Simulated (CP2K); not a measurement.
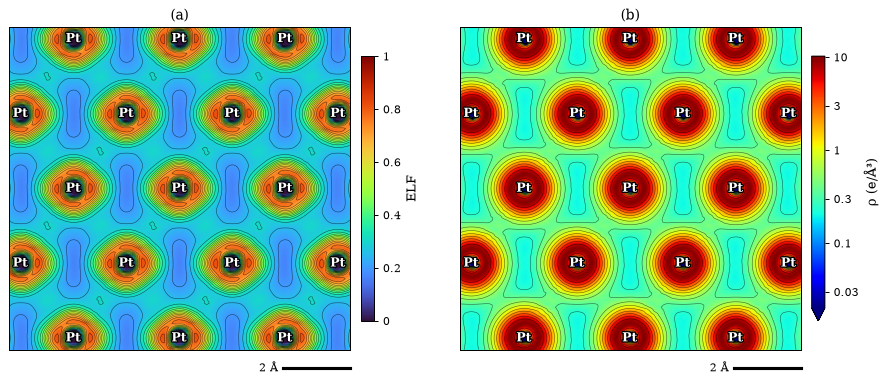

Figure. Pt. (a) ELF; (b) valence pseudo-density on the (011̄) plane of the conventional cell.

Space group Im-3m; a structure from a database of computed crystals, not necessarily the ambient phase.

All numbers below come from CP2K, Kohn-Sham DFT of a periodic cell, PBE, GTH-PBE with UZH-TZVP basis.

In a pseudopotential calculation such maps are meaningful between the atoms, not at the nuclei.

Question: Interpret the plot.

Answer: The section cuts through Pt sites. Pt–Pt (2.74 Å): ρ is about 0.39 e/Å³ halfway; the ELF is about 0.30 at the midpoint; no shared electron pair shows on this line. Between the atoms the lowest density in this plane is 0.2 e/Å³. The features right at Pt lie inside the core regions, where the map follows smoothed inner orbitals and isn't to be read closely.

Timing: the CP2K run behind this needed 87 s of wall time on one thread of Intel Xeon Platinum 8375C (Ice Lake). Command: `OMP_NUM_THREADS=1 cp2k.psmp -i pt_potential.inp -o pt_potential.out`. The host was shared, so the time is rough.
